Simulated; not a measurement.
# TiS2 (P-3m1): Hubbard U and Hund's J by constrained RPA, part 2 of 2

Aim: U, U′ and J for the Ti t2g shell of TiS2 (P-3m1).

Non-magnetic LDA, then constrained RPA, plane waves, PAW.

So far: Starting point; LDA bands and orbital weights.

The database entry behind the starting cell is an old determination (1949), so it need not match the best structure at ambient conditions.

## (3) Constrained RPA: Ti t2g + anion p, bands v6 to c3, 6×6×4 mesh, medium accuracy

Constrained RPA screens the interaction with every transition except those inside the target bands, which a later many-body model would treat itself.

This step: constrained RPA on LDA, plane waves, PAW.

input.yaml reads:

```yaml
crystal:
  lattice:
    - [2.41264834, 0.0, -2.41264834]
    - [-2.41264834, 2.41264834, 0.0]
    - [3.28800978, 3.28800978, 3.28800978]
  atoms:
    - { symbol: Ti, position: [0.0, 0.0, 0.0] }
    - { symbol: S, position: [0.3333333333, 0.6666666667, 0.25] }
    - { symbol: S, position: [0.6666666667, 0.3333333333, 0.75] }
kpoints:
  mp_grid: { grid: [12, 12, 4] }
hamiltonian:
  xc: lda
scf:
  occupations: { method: gaussian, width: 0.08 }
  n_extra_bands: 19
  max_iter: 150
  lower_state_search: "off"
output:
  crpa:
    kmesh: [6, 6, 4]
    target_bands: [v6, c3]
    projections:
      - { species: Ti, l: d, shell: 3, orbitals: [dxz, dyz, dxy] }
      - { species: S, l: p, shell: 3 }
  local_orbitals:
    kmesh: [6, 6, 4]
    orbitals:
      - { species: Ti, l: d, shell: 3, orbitals: [dxz, dyz, dxy] }
      - { species: S, l: p, shell: 3 }
    window: { bands: [v6, c3] }
    seedname: lo
```

On the command line:

```console
$ dft run input.yaml --threads 8 --pin off --max-ram 14745MiB --backend cpu --events-out ev --progress --plain --runs-dir out
```

Numbers of over 12 decimals in the logs are rounded to 6 here.

Log:

```text
[...]
Crystal: 3 atoms, lattice volume = 57.417 Å³
Basis set: ecut = 420 eV, 1123 PW (Γ)
Bands: 31, of which v1, the nominal top of the filled ones, is band 12 counted from 1 (11 counted from 0)
Symmetry: 12 space group operations
[...]
k-points: 69 of 576
[...]
SCF iter   1: F=—  HF=-4193.412253 eV  |F-HF|=—  |Δ(HF+E_count)|=         —  Δρ=7.01e-3  dr2=4.26e-2  ethr=1.77e-3  ⟨swp⟩=5.0  Hψ=10076  notcnv=0  defer=421
[...]
SCF iter   7: F=-4193.406062 eV  HF=-4193.406062 eV  |F-HF|=4.03e-8  |Δ(HF+E_count)|=   2.08e-7  Δρ=5.75e-6  dr2=5.04e-8  ethr=4.17e-10  ⟨swp⟩=6.9  Hψ=10430  notcnv=0
SCF 1 converged in 7 iterations: F = -4193.406062 eV  dr2 = 5.04e-8
[...]
NSCF: frozen V_eff on 27 k-points
[...]
cRPA screening: q 1/144
cRPA screening: q 2/144
cRPA screening: q 4/144 (q-point 3)
cRPA screening: q 5/144
cRPA screening: q 7/144 (q-point 6)
cRPA screening: q 9/144 (q-point 7)
cRPA screening: q 11/144 (q-point 8)
cRPA screening: q 13/144 (q-point 9)
cRPA screening: q 15/144 (q-point 10)
cRPA screening: q 17/144 (q-point 11)
cRPA screening: q 19/144 (q-point 12)
cRPA screening: q 21/144 (q-point 13)
cRPA screening: q 22/144 (q-point 14)
cRPA screening: q 24/144 (q-point 15)
cRPA screening: q 25/144
cRPA screening: q 27/144 (q-point 26)
cRPA screening: q 29/144 (q-point 27)
cRPA screening: q 31/144 (q-point 28)
cRPA screening: q 33/144 (q-point 29)
cRPA screening: q 35/144 (q-point 30)
cRPA screening: q 37/144 (q-point 31)
cRPA screening: q 39/144 (q-point 32)
cRPA screening: q 41/144 (q-point 33)
cRPA screening: q 43/144 (q-point 34)
cRPA screening: q 45/144 (q-point 35)
cRPA screening: q 47/144 (q-point 36)
cRPA screening: q 49/144 (q-point 37)
cRPA screening: q 51/144 (q-point 38)
[...]
cRPA screening: q 131/144 (q-point 80)
cRPA screening: q 133/144 (q-point 81)
cRPA screening: q 135/144 (q-point 82)
cRPA screening: q 137/144 (q-point 83)
cRPA screening: q 139/144 (q-point 84)
cRPA screening: q 141/144 (q-point 85)
cRPA screening: q 142/144 (q-point 86)
cRPA screening: q 144/144 (q-point 87)
SCF converged after 7 iterations
Free energy (F): -4193.406062 eV
[...]
Internal energy: -4193.403856 eV  (E = F + TS)
E sigma→0 (E₀):  -4193.404959 eV
Entropy (-TS):   -0.002206 eV (-0.735 meV/atom)
Fermi energy:    7.549717 eV
[...]
--- Band table (eV; the first three rows and the last of 69) ---
  k-point 0: bands = [... 8 lower, 4.8014, 7.5603, 7.6601, 7.6601, 7.9954, 7.9954, 8.3889, 11.0094, ... 15 higher]
  k-point 1: bands = [... 8 lower, 4.8237, 6.3588, 7.5675, 7.5675, 7.9866, 7.9866, 8.8403, 11.1634, ... 15 higher]
  k-point 2: bands = [... 8 lower, 4.8468, 5.0620, 7.4801, 7.4801, 7.9762, 7.9762, 9.0043, 11.3187, ... 15 higher]
  k-point 68: bands = [... 8 lower, 3.7310, 4.5153, 5.3845, 5.3845, 8.6640, 8.9630, 8.9630, 11.2080, ... 15 higher]
--- cRPA (band scheme, projected local orbitals): target bands 7..15 (1-based), 9 Wannier function(s), 6×6×4 mesh, 30 bands' worth read of 35 solved, ecut_chi 136.0 eV, v(q+G=0) probe_charge, pair densities all_electron ---
  bands read: the sum over 30 bands ends inside a degenerate multiplet in 2 slots, whose members it reads at an even weight; the widest, k=58: bands 30 to 31 (counted from 1) at 1/2 each
  χ-basis size per q: N_G = 204..221
  window electrons = 12.0000, filled by tetrahedron_uncorrected; constrained ε̄⁻¹(q = 0, 0) head = 0.221657; min gauge Gram eig = 0.4450
  Kanamori averages over each shell's own Wannier functions (sites counted from 0, functions from 1):
  Each shell's averages of U are screened by what lies outside the whole window alone: parameters of one model of all the shells.
    Site 0, 3D, 3 of 5 d orbitals (Wannier functions 1, 2, 3; wannier90's mr 2, 3, 5):
      screened: U = 4.4486 eV, U' = 3.5242 eV, J = 0.4564 eV
      screened, to within: U = 6.5e-3 eV, U' = 6.5e-3 eV, J = 6.2e-4 eV
      bare: V = 15.9585 eV, V' = 14.7856 eV, J = 0.5764 eV
    Site 1, 3P, 3 of 3 p orbitals (Wannier functions 4, 5, 6; wannier90's mr 1, 2, 3):
      screened: U = 3.8380 eV, U' = 2.9282 eV, J = 0.3686 eV
      screened, to within: U = 4.2e-3 eV, U' = 4.2e-3 eV, J = 5.4e-4 eV
      bare: V = 11.7095 eV, V' = 10.1959 eV, J = 0.5840 eV
    Site 2, 3P, 3 of 3 p orbitals (Wannier functions 7, 8, 9; wannier90's mr 1, 2, 3):
      screened: U = 3.8380 eV, U' = 2.9282 eV, J = 0.3686 eV
      screened, to within: U = 4.2e-3 eV, U' = 4.2e-3 eV, J = 5.4e-4 eV
      bare: V = 11.7095 eV, V' = 10.1959 eV, J = 0.5840 eV
  Hermiticity witness max|P − P†| over intra, direct and exchange elements: 6.22e-15 eV (screened), 1.56e-17 eV (bare)
  Reality witness max|Im| over intra, direct and exchange elements: 4.45e-13 eV (screened), 9.40e-13 eV (bare)
```

Run time: 10 min. Hardware: 8 threads of Arm Neoverse V1, shared host; peak memory 0.75 GiB; 75 min of CPU time.

Numbers from this step:

```yaml
u: 4.449 eV
u_prime_inter_orbital: 3.524 eV
j: 0.4564 eV
bare_v: 15.96 eV
bare_j: 0.5764 eV
stated_bound_on_u: 0.006420 eV
u_over_bare_v: 0.2788
electrons_in_the_window: 12.00
head_of_the_constrained_inverse_dielectric_matrix: 0.2217
least_eigenvalue_of_the_projection_s_overlap: 0.4450
target_functions: 9
bands_in_the_sums: 30
r_m_s_miss_of_the_model_bands: 0.007989 eV
width_of_the_target_bands: 7.399 eV
weight_of_the_projected_orbitals_in_the_window: 0.9541
```

On the Ti t2g shell, screening brings the on-site interaction from 16.0 eV down to U = 4.45 eV.

Kanamori averages over each shell's functions. Crpa shells, by row:

```
site  element  shell  orbitals  U (eV)  U' (eV)  J (eV)  bare V (eV)  bare V' (eV)  bare J (eV)  bound on U (eV)
   1       Ti     3D         3   4.449    3.524  0.4564        15.96         14.79       0.5764          0.00642
   2        S     3P         3   3.838    2.928  0.3686        11.71          10.2        0.584         0.004189
   3        S     3P         3   3.838    2.928  0.3686        11.71          10.2        0.584         0.004189
```

Density-density elements U_iijj, eV. U matrix, by row:

| orbital | Ti1 dxz | Ti1 dyz | Ti1 dxy | S2 pz | S2 px | S2 py | S3 pz | S3 px | S3 py |
| --- | --- | --- | --- | --- | --- | --- | --- | --- | --- |
| Ti1 dxz | 4.449 | 3.524 | 3.524 | 1.264 | 1.264 | 1.701 | 0.572 | 0.579 | 0.582 |
| Ti1 dyz | 3.524 | 4.449 | 3.524 | 1.421 | 1.379 | 1.958 | 0.572 | 0.582 | 0.579 |
| Ti1 dxy | 3.524 | 3.524 | 4.449 | 1.379 | 1.421 | 1.958 | 0.581 | 0.593 | 0.593 |
| S2 pz | 1.264 | 1.421 | 1.379 | 3.838 | 2.928 | 2.928 | 0.704 | 0.751 | 0.7 |
| S2 px | 1.264 | 1.379 | 1.421 | 2.928 | 3.838 | 2.928 | 0.751 | 0.819 | 0.751 |
| S2 py | 1.701 | 1.958 | 1.958 | 2.928 | 2.928 | 3.838 | 0.7 | 0.751 | 0.704 |
| S3 pz | 0.572 | 0.572 | 0.581 | 0.704 | 0.751 | 0.7 | 3.838 | 2.928 | 2.928 |
| S3 px | 0.579 | 0.582 | 0.593 | 0.751 | 0.819 | 0.751 | 2.928 | 3.838 | 2.928 |
| S3 py | 0.582 | 0.579 | 0.593 | 0.7 | 0.751 | 0.704 | 2.928 | 2.928 | 3.838 |

Exchange elements U_ijji, eV. J matrix, by row:

```csv
orbital,Ti1 dxz,Ti1 dyz,Ti1 dxy,S2 pz,S2 px,S2 py,S3 pz,S3 px,S3 py
Ti1 dxz,-,0.456,0.456,0.004,0.004,0.071,0,0,0
Ti1 dyz,0.456,-,0.456,0.032,0.007,0.121,0,0,0
Ti1 dxy,0.456,0.456,-,0.007,0.032,0.121,0,0.001,0.001
S2 pz,0.004,0.032,0.007,-,0.369,0.369,0.001,0.005,0.001
S2 px,0.004,0.007,0.032,0.369,-,0.369,0.005,0.013,0.005
S2 py,0.071,0.121,0.121,0.369,0.369,-,0.001,0.005,0.001
S3 pz,0,0,0,0.001,0.005,0.001,-,0.369,0.369
S3 px,0,0,0.001,0.005,0.013,0.005,0.369,-,0.369
S3 py,0,0,0.001,0.001,0.005,0.001,0.369,0.369,-
```

Projected local orbitals of the target window. Electronic bands along the path, in eV, zero at the Fermi level; # counts the bands kept:

| point | #3 | #4 | #5 | #6 | #7 | #8 | #9 |
| --- | --- | --- | --- | --- | --- | --- | --- |
| Γ | -2.75 | 0.01 | 0.11 | 0.11 | 0.45 | 0.45 | 0.84 |
| M | -2.91 | -2.65 | -2.60 | -1.56 | 0.17 | 1.48 | 1.88 |
| K | -4.10 | -2.62 | -2.62 | -2.31 | 1.09 | 1.75 | 1.75 |
| Γ | -2.75 | 0.01 | 0.11 | 0.11 | 0.45 | 0.45 | 0.84 |
| A | -2.70 | -2.49 | -0.07 | -0.07 | 0.43 | 0.43 | 1.45 |
| L | -2.79 | -2.79 | -1.22 | -1.21 | -0.11 | 1.47 | 1.85 |
| H | -3.82 | -3.03 | -2.17 | -2.17 | 1.11 | 1.41 | 1.41 |
| A | -2.70 | -2.49 | -0.07 | -0.07 | 0.43 | 0.43 | 1.45 |
| jump to L | -2.79 | -2.79 | -1.22 | -1.21 | -0.11 | 1.47 | 1.85 |
| M | -2.91 | -2.65 | -2.60 | -1.56 | 0.17 | 1.48 | 1.88 |
| jump to H | -3.82 | -3.03 | -2.17 | -2.17 | 1.11 | 1.41 | 1.41 |
| K | -4.10 | -2.62 | -2.62 | -2.31 | 1.09 | 1.75 | 1.75 |

The same for Kohn-Sham, solved directly:

```csv
point,#3,#4,#5,#6,#7,#8,#9
Γ,-2.75,0.01,0.11,0.11,0.45,0.45,0.84
M,-2.91,-2.65,-2.60,-1.56,0.17,1.48,1.88
K,-4.10,-2.62,-2.62,-2.31,1.09,1.75,1.75
Γ,-2.75,0.01,0.11,0.11,0.45,0.45,0.84
A,-2.70,-2.49,-0.07,-0.07,0.43,0.43,1.45
L,-2.79,-2.79,-1.22,-1.21,-0.11,1.47,1.85
H,-3.82,-3.03,-2.17,-2.17,1.11,1.41,1.41
A,-2.70,-2.49,-0.07,-0.07,0.43,0.43,1.45
L,-2.79,-2.79,-1.22,-1.21,-0.11,1.47,1.85
M,-2.91,-2.65,-2.60,-1.56,0.17,1.48,1.88
H,-3.82,-3.03,-2.17,-2.17,1.11,1.41,1.41
K,-4.10,-2.62,-2.62,-2.31,1.09,1.75,1.75
```

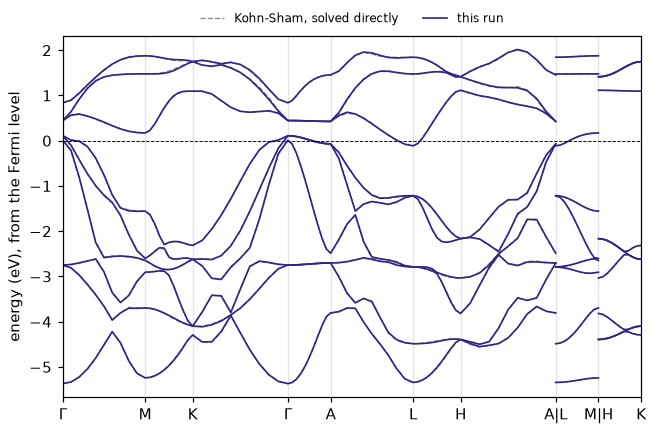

Electronic bands along the path; dashed: Kohn-Sham, solved directly.

Onsite levels, by row:

```
orbital  level less Fermi level (eV)
Ti1 dxz                       0.4179
Ti1 dyz                       0.4179
Ti1 dxy                       0.4179
  S2 pz                       -2.456
  S2 px                       -2.456
  S2 py                       -2.456
  S3 pz                       -2.456
  S3 px                       -2.456
  S3 py                       -2.456
```

Largest distinct elements between sites. Hoppings, by row:

| from | to | cell | distance (Å) | t (eV) |
| --- | --- | --- | --- | --- |
| Ti1 dyz | S2 py | -1 -1 0 | 2.431 | -0.8416 |
| S2 px | S3 px | -1 1 -1 | 4.861 | 0.6102 |
| Ti1 dxz | Ti1 dxz | 1 0 0 | 3.412 | -0.4125 |
| S3 px | S2 px | 0 0 0 | 3.462 | 0.3746 |
| S3 py | S2 py | 0 0 1 | 3.462 | 0.3029 |
| S2 px | S2 px | 0 -1 0 | 3.412 | 0.2663 |
| S2 py | S2 px | 0 1 0 | 3.412 | -0.2612 |
| S3 py | S3 px | 0 1 0 | 3.412 | -0.1394 |
| S2 py | S3 pz | 0 1 0 | 3.462 | 0.1317 |
| Ti1 dyz | Ti1 dyz | 0 1 0 | 3.412 | 0.1211 |
| Ti1 dxz | S3 py | -2 -1 -1 | 4.189 | 0.096 |
| S2 py | Ti1 dxy | 0 -1 0 | 5.403 | 0.0933 |

## (4) Constrained RPA: Ti d + anion p, bands v6 to c5, 6×6×4 mesh, medium accuracy

input.yaml, the sections that differ from step 3:

```yaml
output:
  crpa:
    kmesh: [6, 6, 4]
    target_bands: [v6, c5]
    projections: [{ species: Ti, l: d, shell: 3 }, { species: S, l: p, shell: 3 }]
  local_orbitals:
    kmesh: [6, 6, 4]
    orbitals: [{ species: Ti, l: d, shell: 3 }, { species: S, l: p, shell: 3 }]
    window: { bands: [v6, c5] }
    seedname: lo
# crystal, kpoints, hamiltonian, scf: as in step 3
```

Log:

```text
[...]
Crystal: 3 atoms, lattice volume = 57.417 Å³
Basis set: ecut = 420 eV, 1123 PW (Γ)
Bands: 31, of which v1, the nominal top of the filled ones, is band 12 counted from 1 (11 counted from 0)
Symmetry: 12 space group operations
[...]
k-points: 69 of 576
[...]
SCF iter   1: F=—  HF=-4193.412253 eV  |F-HF|=—  |Δ(HF+E_count)|=         —  Δρ=7.01e-3  dr2=4.26e-2  ethr=1.77e-3  ⟨swp⟩=5.0  Hψ=10076  notcnv=0  defer=421
[...]
SCF iter   7: F=-4193.406062 eV  HF=-4193.406062 eV  |F-HF|=4.03e-8  |Δ(HF+E_count)|=   2.08e-7  Δρ=5.75e-6  dr2=5.04e-8  ethr=4.17e-10  ⟨swp⟩=6.9  Hψ=10430  notcnv=0
SCF 1 converged in 7 iterations: F = -4193.406062 eV  dr2 = 5.04e-8
[...]
cRPA screening: q 1/144
cRPA screening: q 2/144
cRPA screening: q 4/144 (q-point 3)
cRPA screening: q 5/144
cRPA screening: q 7/144 (q-point 6)
cRPA screening: q 9/144 (q-point 7)
cRPA screening: q 11/144 (q-point 8)
cRPA screening: q 13/144 (q-point 9)
cRPA screening: q 15/144 (q-point 10)
cRPA screening: q 17/144 (q-point 11)
cRPA screening: q 19/144 (q-point 12)
[...]
cRPA screening: q 25/144
[...]
cRPA screening: q 139/144 (q-point 84)
cRPA screening: q 141/144 (q-point 85)
cRPA screening: q 142/144 (q-point 86)
cRPA screening: q 144/144 (q-point 87)
SCF converged after 7 iterations
Free energy (F): -4193.406062 eV
[...]
Internal energy: -4193.403856 eV  (E = F + TS)
E sigma→0 (E₀):  -4193.404959 eV
Entropy (-TS):   -0.002206 eV (-0.735 meV/atom)
Fermi energy:    7.549717 eV
[...]
--- Band table (eV; the first three rows and the last of 69) ---
  k-point 0: bands = [... 8 lower, 4.8014, 7.5603, 7.6601, 7.6601, 7.9954, 7.9954, 8.3889, 11.0094, ... 15 higher]
  k-point 1: bands = [... 8 lower, 4.8237, 6.3588, 7.5675, 7.5675, 7.9866, 7.9866, 8.8403, 11.1634, ... 15 higher]
  k-point 2: bands = [... 8 lower, 4.8468, 5.0620, 7.4801, 7.4801, 7.9762, 7.9762, 9.0043, 11.3187, ... 15 higher]
  k-point 68: bands = [... 8 lower, 3.7310, 4.5153, 5.3845, 5.3845, 8.6640, 8.9630, 8.9630, 11.2080, ... 15 higher]
[...]
χ-basis size per q: N_G = 204..221
[...]
Site 0, 3D, 5 of 5 d orbitals (Wannier functions 1, 2, 3, 4, 5; wannier90's mr 1, 2, 3, 4, 5):
      screened: U = 8.7178 eV, U' = 7.7547 eV, J = 0.4677 eV
      screened, to within: U = 1.5e-2 eV, U' = 1.5e-2 eV, J = 6.3e-4 eV
      bare: V = 16.9329 eV, V' = 15.7455 eV, J = 0.5772 eV
    Site 1, 3P, 3 of 3 p orbitals (Wannier functions 6, 7, 8; wannier90's mr 1, 2, 3):
      screened: U = 5.9771 eV, U' = 5.0541 eV, J = 0.4616 eV
      screened, to within: U = 6.4e-3 eV, U' = 6.4e-3 eV, J = 6.6e-4 eV
      bare: V = 12.4410 eV, V' = 11.0750 eV, J = 0.6799 eV
    Site 2, 3P, 3 of 3 p orbitals (Wannier functions 9, 10, 11; wannier90's mr 1, 2, 3):
      screened: U = 5.9771 eV, U' = 5.0541 eV, J = 0.4616 eV
      screened, to within: U = 6.4e-3 eV, U' = 6.4e-3 eV, J = 6.6e-4 eV
      bare: V = 12.4410 eV, V' = 11.0750 eV, J = 0.6799 eV
[...]
```

It took 14 min on 8 threads; peak memory 0.79 GiB; 1.8 h of CPU time.

This step gave:

```
U                                                 : 8.718 eV
U prime (inter-orbital)                           : 7.755 eV
J                                                 : 0.4677 eV
bare V                                            : 16.93 eV
bare J                                            : 0.5772 eV
stated bound on U                                 : 0.01417 eV
U over bare V                                     : 0.5148
electrons in the window                           : 12.00
head of the constrained inverse dielectric matrix : 0.4192
least eigenvalue of the projection's overlap      : 0.7112
target functions                                  : 11
bands in the sums                                 : 34
r.m.s. miss of the model bands                    : 0.005736 eV
width of the target bands                         : 9.628 eV
weight of the projected orbitals in the window    : 0.9479
```

On the Ti d shell, screening brings the on-site interaction from 16.9 eV down to U = 8.72 eV.

Kanamori averages over each shell's functions. Crpa shells, by row:

| site | element | shell | orbitals | U (eV) | U' (eV) | J (eV) | bare V (eV) | bare V' (eV) | bare J (eV) | bound on U (eV) |
| --- | --- | --- | --- | --- | --- | --- | --- | --- | --- | --- |
| 1 | Ti | 3D | 5 | 8.718 | 7.755 | 0.4677 | 16.93 | 15.75 | 0.5772 | 0.01417 |
| 2 | S | 3P | 3 | 5.977 | 5.054 | 0.4616 | 12.44 | 11.07 | 0.6799 | 0.006301 |
| 3 | S | 3P | 3 | 5.977 | 5.054 | 0.4616 | 12.44 | 11.07 | 0.6799 | 0.006301 |

Projected local orbitals of the target window. Electronic bands along the path, in eV, zero at the Fermi level; # counts the bands kept:

```
    point     #3     #4     #5     #6     #7    #8    #9   #10
        Γ  -2.75   0.01   0.11   0.11   0.45  0.45  0.84  3.46
        M  -2.91  -2.65  -2.60  -1.56   0.17  1.48  1.88  3.66
        K  -4.10  -2.62  -2.62  -2.31   1.09  1.75  1.75  2.95
        Γ  -2.75   0.01   0.11   0.11   0.45  0.45  0.84  3.46
        A  -2.70  -2.49  -0.07  -0.07   0.43  0.43  1.45  3.77
        L  -2.79  -2.79  -1.22  -1.21  -0.11  1.47  1.85  3.36
        H  -3.82  -3.03  -2.17  -2.17   1.11  1.41  1.41  3.66
        A  -2.70  -2.49  -0.07  -0.07   0.43  0.43  1.45  3.77
jump to L  -2.79  -2.79  -1.22  -1.21  -0.11  1.47  1.85  3.36
        M  -2.91  -2.65  -2.60  -1.56   0.17  1.48  1.88  3.66
jump to H  -3.82  -3.03  -2.17  -2.17   1.11  1.41  1.41  3.66
        K  -4.10  -2.62  -2.62  -2.31   1.09  1.75  1.75  2.95
```

The same for Kohn-Sham, solved directly:

| point | #3 | #4 | #5 | #6 | #7 | #8 | #9 | #10 |
| --- | --- | --- | --- | --- | --- | --- | --- | --- |
| Γ | -2.75 | 0.01 | 0.11 | 0.11 | 0.45 | 0.45 | 0.84 | 3.46 |
| M | -2.91 | -2.65 | -2.60 | -1.56 | 0.17 | 1.48 | 1.88 | 3.66 |
| K | -4.10 | -2.62 | -2.62 | -2.31 | 1.09 | 1.75 | 1.75 | 2.95 |
| Γ | -2.75 | 0.01 | 0.11 | 0.11 | 0.45 | 0.45 | 0.84 | 3.46 |
| A | -2.70 | -2.49 | -0.07 | -0.07 | 0.43 | 0.43 | 1.45 | 3.77 |
| L | -2.79 | -2.79 | -1.22 | -1.21 | -0.11 | 1.47 | 1.85 | 3.36 |
| H | -3.82 | -3.03 | -2.17 | -2.17 | 1.11 | 1.41 | 1.41 | 3.66 |
| A | -2.70 | -2.49 | -0.07 | -0.07 | 0.43 | 0.43 | 1.45 | 3.77 |
| L | -2.79 | -2.79 | -1.22 | -1.21 | -0.11 | 1.47 | 1.85 | 3.36 |
| M | -2.91 | -2.65 | -2.60 | -1.56 | 0.17 | 1.48 | 1.88 | 3.66 |
| H | -3.82 | -3.03 | -2.17 | -2.17 | 1.11 | 1.41 | 1.41 | 3.66 |
| K | -4.10 | -2.62 | -2.62 | -2.31 | 1.09 | 1.75 | 1.75 | 2.95 |

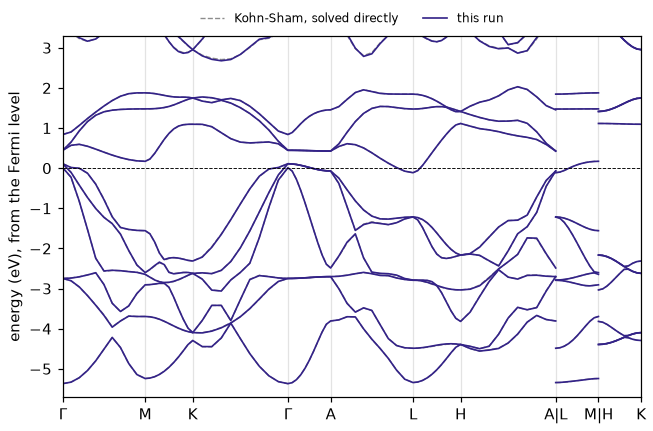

Electronic bands along the path; dashed: Kohn-Sham, solved directly.

Onsite levels, by row:

```csv
orbital,level less Fermi level (eV)
Ti1 dz2,1.168
Ti1 dxz,0.4191
Ti1 dyz,0.4191
Ti1 dx2-y2,1.168
Ti1 dxy,0.4191
S2 pz,-1.715
S2 px,-1.715
S2 py,-1.715
S3 pz,-1.715
S3 px,-1.715
S3 py,-1.715
```

Largest distinct elements between sites. Hoppings, by row:

```
      from          to     cell  distance (Å)   t (eV)
   Ti1 dz2       S3 pz   0 0 -1         2.431   -1.651
Ti1 dx2-y2       S2 px   0 -1 0         2.431     1.43
   Ti1 dyz       S3 py   0 0 -1         2.431   0.8843
     S2 px     Ti1 dz2    0 1 0         2.431  -0.8255
     S2 py       S2 pz  -1 -1 0         3.412  -0.5056
     S3 px       S2 px    0 0 0         3.462   0.4661
     S3 px       S2 pz   0 -1 1         3.462    0.444
   Ti1 dxz     Ti1 dxz   -1 0 0         3.412  -0.4133
     S3 px       S3 py    0 1 0         3.412  -0.3051
     S3 px       S3 px    1 0 0         3.412   0.2977
     S2 pz       S3 pz   0 0 -1         3.462   0.2904
Ti1 dx2-y2  Ti1 dx2-y2    0 1 0         3.412  -0.2815
```

## (5) The windows together

Times are wall times on 8 threads of Arm Neoverse V1, shared host, good to a factor of about two.

```
          target  bands  functions  width (eV)  bare V (eV)  U (eV)  U′ (eV)  J (eV)   U/V    time
Ti t2g + anion p  v6–c3          9        7.40        15.96    4.45     3.52    0.46  0.28  10 min
  Ti d + anion p  v6–c5         11        9.63        16.93    8.72     7.75    0.47  0.51  14 min
```

## (6) Summary of results

```yaml
ti_t2g_anion_p: U 4.45 eV, U′ 3.52 eV, J 0.46 eV, bare V 16.0 eV
ti_d_anion_p: U 8.72 eV, U′ 7.75 eV, J 0.47 eV, bare V 16.9 eV
method: constrained RPA on non-magnetic LDA, 6×6×4 mesh, static; search for lower states off
```

What this shows: For Ti t2g + anion p, screening cuts the on-site interaction from 15.96 eV to 4.45 eV (28 %), while J goes only from 0.58 eV to 0.46 eV: the monopole is screened far more than the multipoles. U − 2J differs from U′ by +0.01 eV, so the Kanamori relation holds well. With the window Ti d + anion p U becomes 8.72 eV and the bare V 16.93 eV, so U/V goes from 0.28 to 0.51. The parent state is non-magnetic and the interaction static (zero frequency); U depends on the window and the orbitals, so it belongs to this model alone. The bands cross the Fermi level under this constraint, which need not be the crystal's state: magnetic order, correlation or a lattice distortion may open a gap. A window that holds the anion p bands defines a model with explicit ligands; its U belongs to that model and is not the U of DFT+U.

[Paths, hosts, dates, memory and timing lines, banners, echoed tables and standing remarks are left out of the program output.]

[Logs are printed without paths, hosts, clocks, repeated set-up lines and the standing remarks that a program may print on its own settings, such as how far it seeks lower states.]

[Runs of the session that timed out or met a known fault of the program may be left out.]

[Hosts, paths, dates, database ids (printed as entryN), source tags and the programs' standing remarks are cut or masked in the printed files.]
